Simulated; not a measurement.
H2: geometry relaxation

The run: geometry relaxation of H2. Method and program: RKS PBE0-D4/def2-TZVP.

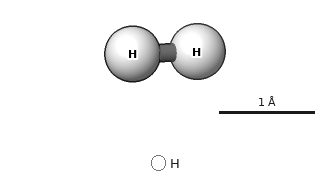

Figure 1. The structure as given in the input (ball-and-stick view, seen at a tilt). Bond lengths as drawn: H–H 0.75 Å.

The input:
```yaml
crystal:
  periodic: [false, false, false]
  atoms:
    - {symbol: H, position_ang: [1.152642, 2.956986, -0.049089]}
    - {symbol: H, position_ang: [0.762229, 2.557910, -0.546930]}
basis:
  gaussian: {orbitals: def2-TZVP}
hamiltonian: {xc: pbe0, dispersion: d4}
relax: {f_tol: 0.005, max_steps: 200}
```

Run as:
```bash
dft run in.yaml --threads 4 --pin off --events-out ev --progress --plain --max-ram 9574MiB
```

Output:
```
Functional definition: PBE0
  name "PBE0"
  cite "Adamo & Barone, J. Chem. Phys. 110, 6158 (1999) doi:10.1063/1.478522"
  cite "Perdew, Burke & Ernzerhof, Phys. Rev. Lett. 77, 3865 (1996) doi:10.1103/PhysRevLett.77.3865"
  parent pbe
  parameter a = 0.25
  parameter kappa = 0.804
  parameter beta = 0.06672455060314922
  exchange = (1 - a)*pbe_x(kappa = kappa, mu = beta*pi^2/3) + a*exact_x
  correlation = pbe_c(beta = beta)
88 factors; their error is unknown
mean field evaluation 1: about -31.7048 eV, gradient 5.0e0 eV
mean field evaluation 2: about -31.7888 eV, gradient 7.3e-1 eV
mean field evaluation 4: about -31.7886 eV, gradient 6.0e-2 eV
mean field evaluation 8: about -31.7886 eV, gradient 1.7e-5 eV
mean field -31.78858716 eV, -1.1682090310 hartree, gradient 1.7e-5 eV, S^2 0.000000; 0 other end points of the search recorded, 0 dependent functions left out
the calculation of the forces begins
reference -31.78860303 eV, -1.1682096144 hartree; 1, 1 occupied and 11, 11 virtual orbitals, 88 factors
relax step   1: F+E_penalty+E_count = -31.79019435 eV  Δ(F+E_penalty+E_count) = +0.000e0 eV  max|allowed force component| = 4.540e-2 eV/Å  Δτ_max = 0.0000 Å  (15 SCF iters, accepted)
these checks for a lower state are left out or cut short: starts, cluster_reference, orbital_swaps, neighbouring_geometries, increment
88 factors; their error is unknown
mean field evaluation 16: about -31.7887 eV, gradient 7.8e-6 eV
mean field -31.78865271 eV, -1.1682114400 hartree, gradient 7.8e-6 eV, S^2 0.000000; 0 other end points of the search recorded, 0 dependent functions left out
the calculation of the forces begins
reference -31.78866857 eV, -1.1682120230 hartree; 1, 1 occupied and 11, 11 virtual orbitals, 88 factors
relax step   2: F+E_penalty+E_count = -31.79025926 eV  Δ(F+E_penalty+E_count) = -6.492e-5 eV  max|allowed force component| = 1.028e-3 eV/Å  Δτ_max = 0.0009 Å  (14 SCF iters, accepted)
88 factors; their error is unknown
mean field -31.78865271 eV, -1.1682114400 hartree, gradient 7.9e-6 eV, S^2 0.000000; 1 other end points of the search recorded, 0 dependent functions left out
the calculation of the forces begins
reference -31.78866857 eV, -1.1682120230 hartree; 1, 1 occupied and 11, 11 virtual orbitals, 88 factors
Total energy: -31.79027513 eV, -1.1682710627 hartree
Atom 0 at     1.152157     2.956490    -0.049707 Å, force    -0.000807    -0.000824    -0.001028 eV/Å
Atom 1 at     0.762714     2.558406    -0.546312 Å, force     0.000807     0.000824     0.001028 eV/Å
Dipole moment:    -0.000000    -0.000000    -0.000000 e Å
```

Trajectory as extended XYZ (Å, eV, eV/Å), 2 frames, from step=1 to step=2:
```
2
Properties=species:S:1:pos:R:3:forces:R:3 step=1 energy=-31.79019
H     1.1526    2.9570   -0.0491   -0.0356  -0.0364  -0.0454
H     0.7622    2.5579   -0.5469    0.0356   0.0364   0.0454
2
Properties=species:S:1:pos:R:3:forces:R:3 step=2 energy=-31.79026
H     1.1522    2.9565   -0.0497   -0.0008  -0.0008  -0.0010
H     0.7627    2.5584   -0.5463    0.0008   0.0008   0.0010
```

Key numbers:

- outcome: converged
- total energy: −31.7903 eV
- mean-field energy: −31.7887 eV
- dispersion energy: −0.0016 eV
- SCF solution under orbital rotations: stable
- largest force (length of the vector) at the end: 0.002 eV/Å
- dipole moment: 0.00 D
- hardware: 4 threads of Arm Neoverse V1, 23 GiB of memory available, shared host
- peak memory: 0.44 GiB

Run time: the PBE0-D4/def2-TZVP relaxation behind this (2 atoms in its input) took 0.15 s of wall time on 4 threads of Arm Neoverse V1. The machine was shared, so the time is rough. The program was a development build.
